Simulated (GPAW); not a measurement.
# Optical response of CaSe

Aim: the dielectric function of CaSe, and the optical constants that follow from it. The cell comes from an older database entry, whose edges can differ from later determinations, mostly by under a per cent.

Method: DFT, PBE, plane-wave PAW (GPAW data sets), scalar-relativistic, RPA, optical limit, in GPAW 26.7.0.

The database entry behind the starting cell differs from later determinations by our own check (0.1 to 0.3 % short, probably kX units), so it need not match the best structure at ambient conditions.

### 1. Set-up

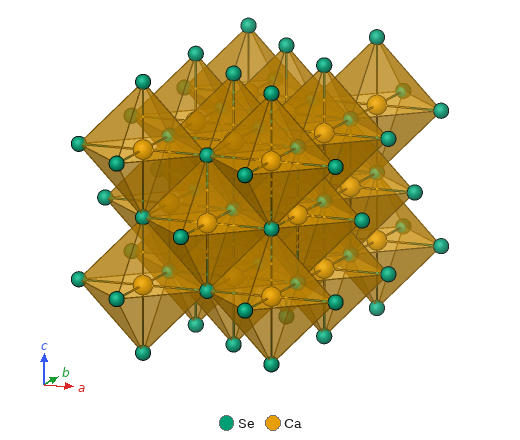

The starting structure, seen slightly off an axis (selenium teal, calcium orange). 1×2×1 cells are drawn. This picture shows the conventional cell, with its axes. Some periodic images of atoms are drawn too.

Structure file:

```
Se Ca
1.0
     0.00000    2.95600    2.95600
     2.95600    0.00000    2.95600
     2.95600    2.95600    0.00000
Se Ca
1 1
Direct
  0.50000 0.50000 0.50000
  0.00000 0.00000 0.00000
```

### 2. Dielectric function, RPA

Local fields let the induced charge screen the field inside the cell, which as a rule lowers ε, most along directions where the density is uneven.

Input file df.py:

```python
from gpaw.response.df import DielectricFunction

df = DielectricFunction('full.gpw', frequencies={'type': 'nonlinear', 'domega0': 0.03, 'omega2': 8},
                        ecut=50,
                        eta=0.15,
                        nbands=34,
                        txt='df.txt')
for direction in ['x']:
    df.get_dielectric_function(xc='RPA', direction=direction, filename=f'df_{direction}.csv')
```

Started as:

```sh
OMP_NUM_THREADS=1 python df.py
```

Output:

```text
Using integrator: PointIntegrator
NonLinearFrequencyDescriptor(from 0.000 to 72.254 eV, 509 points)
Nonperiodic BCs:  [False False False]
Using integrator: PointIntegrator
NonLinearFrequencyDescriptor(from 0.000 to 72.254 eV, 509 points)
Nonperiodic BCs:  [False False False]

Calculating chi0 body with:
    Ground state adapter containing:
    Number of spins: 1
    Number of kpoints: 1000
    Number of irreducible kpoints: 47
    Number of completely occupied states: 8
    Number of partially occupied states: 8

    Linear response parametrization:
    q_c: [0.0, 0.0, 0.0]
    Number of frequency points: 509
    Planewave cutoff: 50.0
    Number of bands: 34
    Number of planewaves: 51
    Broadening (eta): 0.15

Integrating chi0 body.

Symmetries of q_c:
    Direct symmetries (Uq -> q): 48
    Indirect symmetries (TUq -> q): 0
In total 48 allowed symmetries.

47 groups of equivalent kpoints. 95.3% reduction.

Integral kind: spectral function

Calculating chi0 optical extensions with:
    Ground state adapter containing:
    Number of spins: 1
    Number of kpoints: 1000
    Number of irreducible kpoints: 47
    Number of completely occupied states: 8
    Number of partially occupied states: 8

    Linear response parametrization:
    Number of frequency points: 509
    Planewave cutoff: 50.0
    Number of bands: 34
    Number of planewaves: 51
    Broadening (eta): 0.15
Integrating chi0 head and wings.

Symmetries of q_c:
    Direct symmetries (Uq -> q): 48
    Indirect symmetries (TUq -> q): 0
In total 48 allowed symmetries.

47 groups of equivalent kpoints. 95.3% reduction.

Integral kind: spectral function wings
```

Elapsed: 9.1 s, on 1 thread of Intel Xeon Platinum 8488C (Sapphire Rapids), shared host; peak memory 0.26 GiB.

This step gave:

```
electronic dielectric constant ε∞, mean over x, y and z (by symmetry where fewer were run) : 5.153
main peak of Im epsilon, first axis                                                        : 5.520 eV
```

Values under the direct gap are tails of Lorentzian lines. Table of Im ε, E ∥ x by photon energy; read off at these points:

```
photon energy (eV)  Im ε, E ∥ x
               0.0            0
               1.0       0.0491
               2.0        0.148
               3.0         1.29
               4.0         5.15
               4.6         6.30
               5.0         5.65
               5.5         6.37
               6.0         5.68
               6.3         6.20
               7.0         5.79
               8.0         3.55
               9.0         2.06
              10.0         1.71
              11.0         1.63
              11.6         2.32
              12.0         1.51
              13.0        0.883
```

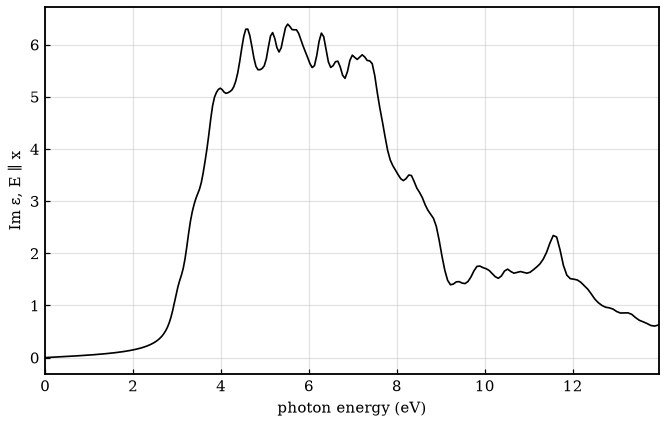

Im ε, E ∥ x against photon energy.

Re ε, E ∥ x against photon energy:

```
photon energy (eV)  Re ε, E ∥ x
                 0         5.15
                 1         5.31
                 2         5.90
                 3         7.81
                 4         6.53
                 5         4.54
                 6         2.11
                 7        0.837
                 8       -0.973
                 9        -1.47
                10      -0.0610
                11        0.244
                12       -0.417
                13       -0.238
```

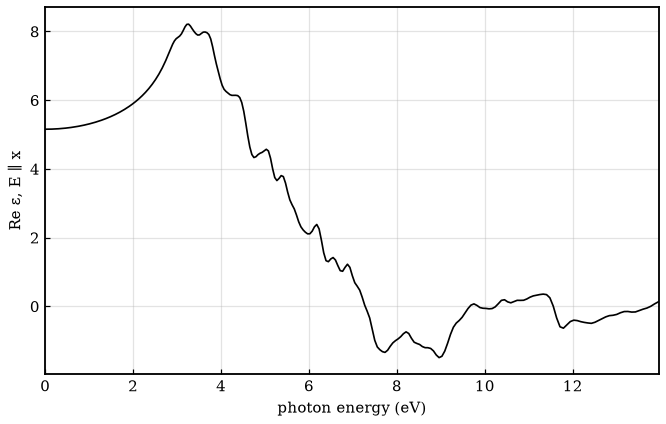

Re ε, E ∥ x against photon energy.

The reflectivity at normal incidence, E ∥ x has structure finer than the step of the table below, so its rows give means over 1 eV, whole bins alone (the curve runs from 0 to 14.0 eV). Peaks (eV: height): 7.7: 37.4, 9.0: 42.1, 11.8: 29.3.

Table of reflectivity at normal incidence, E ∥ x by photon energy; means over each step:

| photon energy (eV) | reflectivity at normal incidence, E ∥ x (%) |
| --- | --- |
| 1 | 15.6 |
| 2 | 17.5 |
| 3 | 22.5 |
| 4 | 26.2 |
| 5 | 26.8 |
| 6 | 28.1 |
| 7 | 30.9 |
| 8 | 34.6 |
| 9 | 35.0 |
| 10 | 18.7 |
| 11 | 16.1 |
| 12 | 26.6 |
| 13 | 24.5 |

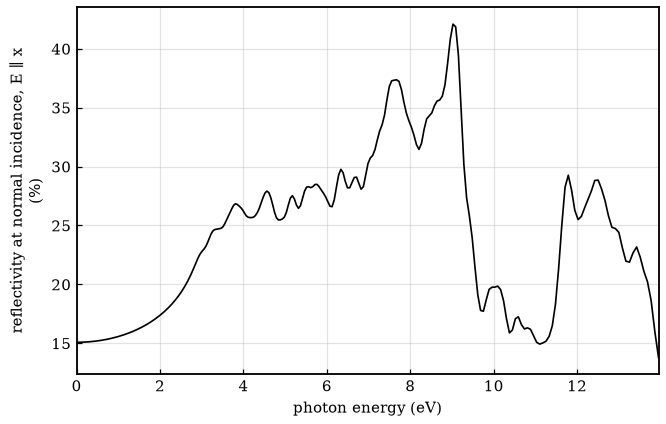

Reflectivity at normal incidence, E ∥ x against photon energy.

Values under the direct gap are tails of Lorentzian lines. Table of loss function −Im 1/ε at q → 0, E ∥ x by energy loss; read off at these points:

| energy loss (eV) | loss function −Im 1/ε at q → 0, E ∥ x |
| --- | --- |
| 0.0 | 0 |
| 1.0 | 0.00174 |
| 2.0 | 0.00426 |
| 3.0 | 0.0206 |
| 4.0 | 0.0744 |
| 5.0 | 0.108 |
| 6.0 | 0.155 |
| 7.0 | 0.169 |
| 8.0 | 0.262 |
| 9.0 | 0.321 |
| 9.5 | 0.673 |
| 10.0 | 0.583 |
| 11.0 | 0.600 |
| 12.0 | 0.617 |
| 13.0 | 1.06 |
| 13.9 | 1.59 |

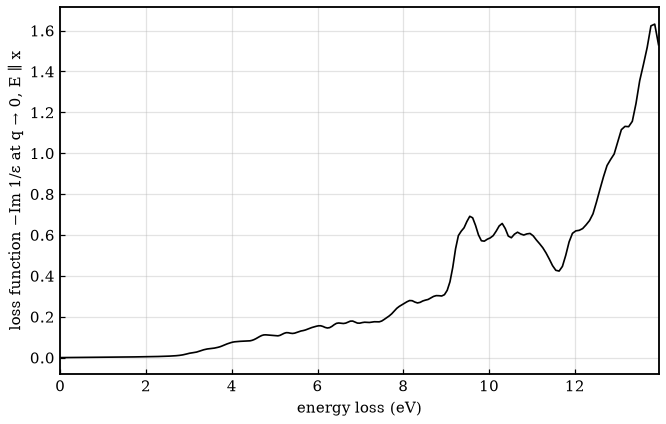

Loss function −Im 1/ε at q → 0, E ∥ x against energy loss.

Values under the direct gap are tails of Lorentzian lines. Im ε, E ∥ x against photon energy; read off at these points:

```csv
photon energy (eV),without local fields,with local fields
0.0,0,0
1.0,0.0636,0.0491
2.0,0.194,0.148
3.0,1.74,1.29
4.0,6.65,5.15
4.6,8.08,6.30
5.0,7.32,5.65
5.5,8.37,6.37
6.0,7.45,5.68
6.2,7.96,5.91
7.0,6.86,5.79
8.0,3.60,3.55
9.0,1.74,2.06
10.0,1.90,1.71
11.0,2.14,1.63
11.4,2.41,2.01
12.0,1.24,1.51
13.0,0.795,0.883
```

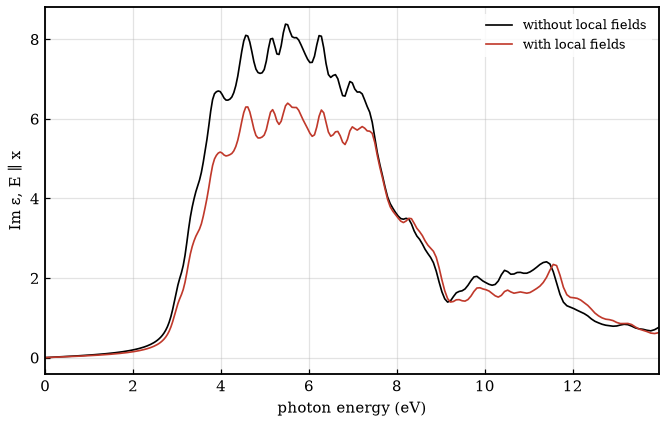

Im ε, E ∥ x against photon energy.

Optical constants at common wavelengths, from n + ik = √ε:

```
wavelength (nm)     n      k  R (%)     1/α
           1550  2.29  0.008   15.4   15 µm
           1064  2.32  0.013   15.8  6.6 µm
            800  2.36  0.019   16.3  3.3 µm
            405  2.82  0.264   23.0  122 nm
            365  2.87  0.517   24.7   56 nm
            308  2.71  0.949   26.0   26 nm
            193  1.90  1.514   29.0   10 nm
```

Below the direct gap, k and the depth come from the tails of the Lorentzian lines, not from transitions.

Rows near the edge hang on the gap, which this functional as a rule makes too small, and phonon-assisted absorption is left out.

### 3. Results

```json
{
  "electronic dielectric constant ε∞, mean over x, y and z (by symmetry where fewer were run) (RPA)": "5.15",
  "main peak of Im epsilon, first axis": "5.52 eV"
}
```

At this level (PBE, RPA) CaSe has ε∞ = 5.15 and n = 2.29 at 1550 nm, and Im ε peaks at 5.5 eV. Local fields change the static value along x from 6.06 to 5.15 (-15 %). Distinct maxima of Im ε, read by a parabola through the highest points, lie at 4.59 eV (6.3), 5.17 eV (6.2), 5.52 eV (6.4) and 6.29 eV (6.2). Excitons and phonon-assisted transitions are missing; PBE gaps are as a rule too small, which pulls the onset down and ε∞ up. The sum runs over mesh points, so small or evenly spaced maxima can still be ripples of the mesh.

[Machine, clock and banner lines and Python warnings are left out of the logs.]

[Logs are printed without paths, hosts, clocks, repeated set-up lines and the standing remarks that a program may print on its own settings, such as how far it seeks lower states.]

[Hosts, paths, dates, database ids (printed as entryN), source tags and the programs' standing remarks are cut or masked in the printed files.]
